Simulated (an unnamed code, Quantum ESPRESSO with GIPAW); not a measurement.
# LiAlSi2O6: which site gives which 17O line?

The values are calculated: DFT, PBEsol, plane-wave PAW (pslibrary 1.0.0 recipes), scalar-relativistic, GIPAW shieldings (Quantum ESPRESSO with GIPAW, a patched development version); field gradients by the unnamed code. Shieldings are without the macroscopic shape term, which is common to all sites.

```
CELL_PARAMETERS angstrom
2.65023 -4.55565 0.00000
2.65023 4.55565 0.00000
0.00000 0.00000 5.54064
ATOMIC_POSITIONS crystal
Si 0.00000 0.50000 0.83241
Si 0.50000 0.00000 0.16759
Al 0.50000 0.50000 0.50000
O 0.38459 0.17531 0.33606
O 0.82469 0.61541 0.66394
O 0.77109 0.22891 0.00000
O 0.61541 0.82469 0.33606
O 0.17531 0.38459 0.66394
O 0.22891 0.77109 0.00000
Li 0.00000 0.00000 0.50000
```

The cell is a computed entry of the Materials Project; it need not be the form that is stable at ambient conditions. The coordinates shown are those after relaxation (atoms relaxed).

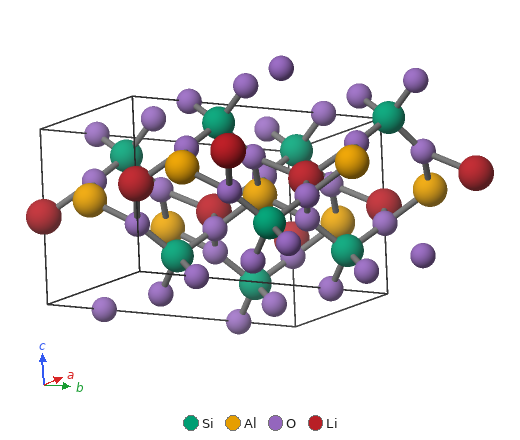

The structure (silicon teal, aluminium orange, oxygen purple, lithium red). Bonds to atoms that aren't drawn are left out. 2×1×1 conventional cells are drawn. Some periodic images of atoms are drawn too.

The O sites:

| site | atom no. | atoms in cell | site symmetry | surroundings | bonds (Å) |
| --- | --- | --- | --- | --- | --- |
| O(1) | 4 | 4 | 1 | bridging Al-O-Si, 143°; 3 neighbours | 1.63 to 1.98 |
| O(2) | 6 | 2 | 2 | bridging Si-O-Si, 166° | 1.629 |

The lines, in order of position:

| line | σ_iso (ppm) | relative area | span (ppm) | skew | \|C_Q\| (MHz) | η_Q |
| --- | --- | --- | --- | --- | --- | --- |
| A | 217.4 | 2 | 79.4 | 0.92 | 4.31 | 0.35 |
| B | 209.2 | 1 | 98.7 | 0.88 | 6.53 | 0.06 |

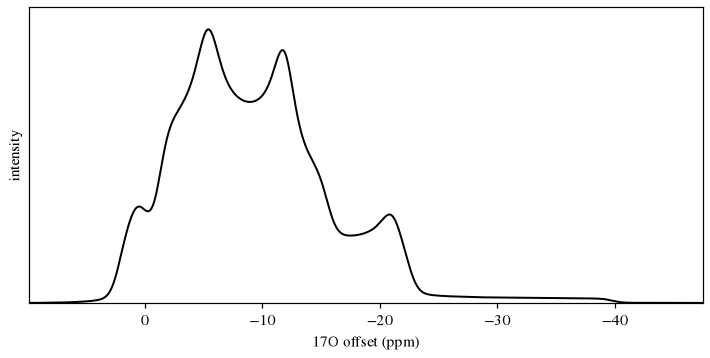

Simulated spectrum: 17O fast MAS, 20 T (115.5 MHz), central transition to second order, lines broadened by 1.5 ppm; the axis counts ppm from the isotropic position of the most shielded site, as −Δσ; rigid lattice, with dipolar and J couplings and satellite transitions left out. Most prominent maxima (ppm: height): -5.5: 1.00, -11.8: 0.92, -20.8: 0.32.

Assign each line to a crystallographic site.

A: A is O(1) (bridging Al-O-Si, 143°; 3 neighbours); B is O(2) (bridging Si-O-Si, 166°). The areas settle A and B, whose multiplicities are unique. The kinds of oxygen differ: bridging Al-O-Si (O(1)) has σ near 217 ppm and |C_Q| near 4.3 MHz; bridging Si-O-Si (O(2)) has σ near 209 ppm and |C_Q| near 6.5 MHz.

Measured cost of this study's runs, whether or not they are used above (PBEsol, LiAlSi2O6, 10 atoms), on shared hosts:

| program | run | k-mesh | cutoff | hardware | runs | wall time |
| --- | --- | --- | --- | --- | --- | --- |
| unnamed code | SCF and fields at the nuclei | 4×4×3 | 420 eV | 4 threads of Arm Neoverse V2 | 1 | 1.2 s |

Each time is that of one step. Some steps read the files of earlier runs, which need not all be listed here.

[Banner, clock, file and message-heading lines were taken out of the pw.x and gipaw.x logs.]

[Logs are printed without paths, hosts, clocks, repeated set-up lines and the standing remarks that a program may print on its own settings, such as how far it seeks lower states.]

[Hosts, paths, dates, database ids (printed as entryN), source tags and the programs' standing remarks are cut or masked in the printed files.]

[This study's Quantum ESPRESSO runs used a patched development version (8.0dev).]
